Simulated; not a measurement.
# Which band structure is which?

CuCl and CuI in one structure type (F4̄3m), both computed with r²SCAN. They differ in one element alone, Cl and I, which stand in one column of the periodic table. Each panel has its zero at its own valence-band top.

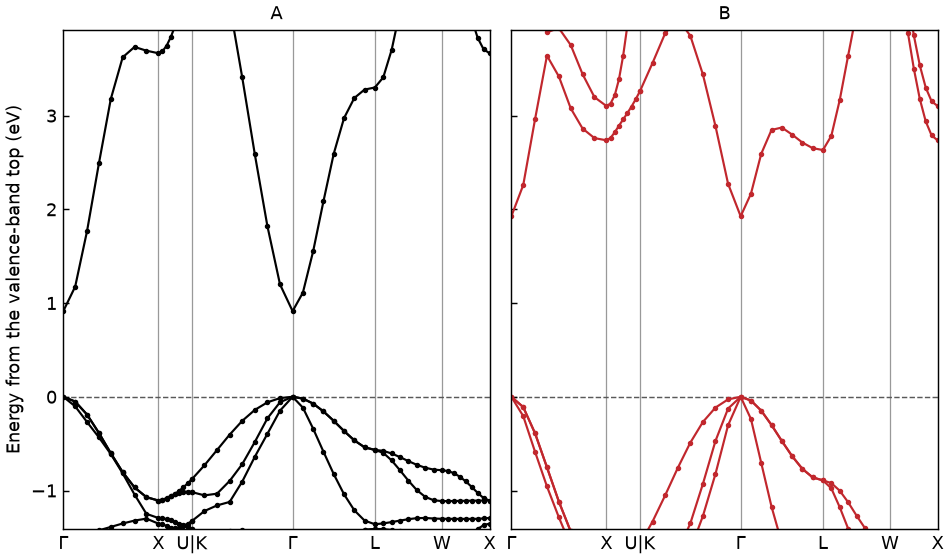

**Which panel shows which compound? The gap rises down the column in these runs.**

A is CuCl and B is CuI.

| compound | a (Å) | gap on the path (eV) | kind | valence top | conduction bottom |
| --- | --- | --- | --- | --- | --- |
| CuCl | 5.41 | 0.91 | direct | Γ | Γ |
| CuI | 5.86 | 1.93 | direct | Γ | Γ |

Both gaps are direct on this path. Spin–orbit coupling is left out, which matters most for the heaviest of them.

Measured cost of the runs behind these results (r2SCAN, 2 atoms, cutoff 500 eV), on shared hosts:

| run | formula | k-mesh | dense mesh | hardware | wall time |
| --- | --- | --- | --- | --- | --- |
| SCF | CuCl | 12×12×12 | – | 4 threads of Arm Neoverse V2 | 3 s |
| SCF, dense-mesh levels and bands, from a saved state | CuCl | 12×12×12 | 16×16×16 | 4 threads of Arm Neoverse V2 | 6.3 s |
| SCF | CuI | 8×8×8 | – | 2 threads of AMD EPYC 9R45 (Zen 5) | 1.8 s |
| SCF, dense-mesh levels and bands, from a saved state | CuI | 8×8×8 | 18×18×18 | 2 threads of AMD EPYC 9R45 (Zen 5) | 5.6 s |
